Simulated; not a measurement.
# MnGe: zone-centre modes as displacements

MnGe, cubic, space group P2₁3 (No. 198), with a = 4.677 Å. Drawn are two of the zone-centre modes. The arrows give direction and relative size of each atom's displacement. Modes computed with PBEsol by linear response (a plane-wave cutoff of 420 eV and 8 × 8 × 8 k-points), at the computed lattice constants.

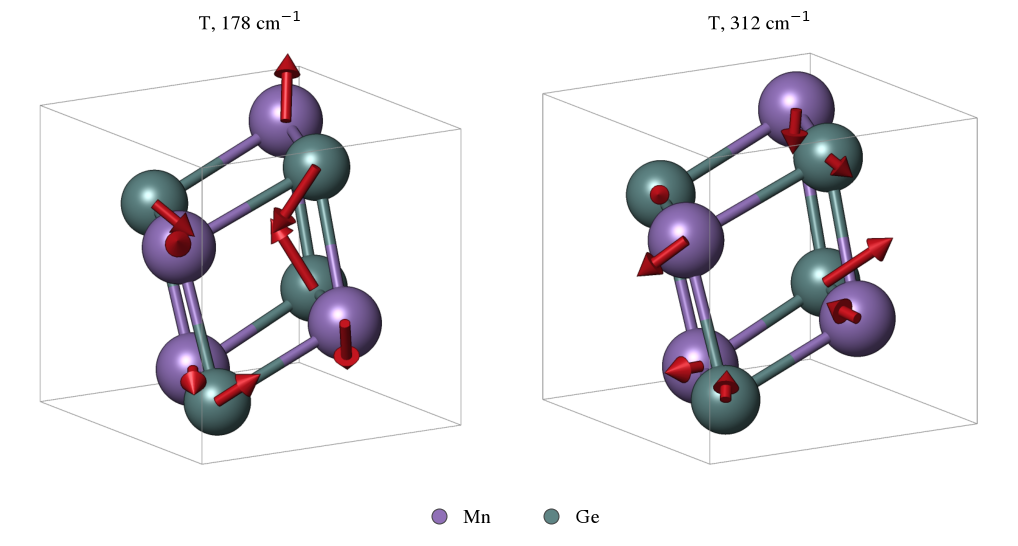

The T mode at 178 cm⁻¹ is threefold, so the motion can also point elsewhere; in it Ge has 64 % of the kinetic energy. The T mode at 312 cm⁻¹ is threefold, so the motion can also point elsewhere; in it Ge has 56 % of the kinetic energy.

The run is spin-polarised and ferromagnetic; other magnetic orders weren't compared here.

Cost of the run (DFPT phonons, PBEsol, spin-polarised, MnGe, 8 atoms, k-mesh 8×8×8, cutoff 420 eV): 13 s of wall time on 1 × NVIDIA GB200 with 16 threads of Arm Neoverse V2, shared host.
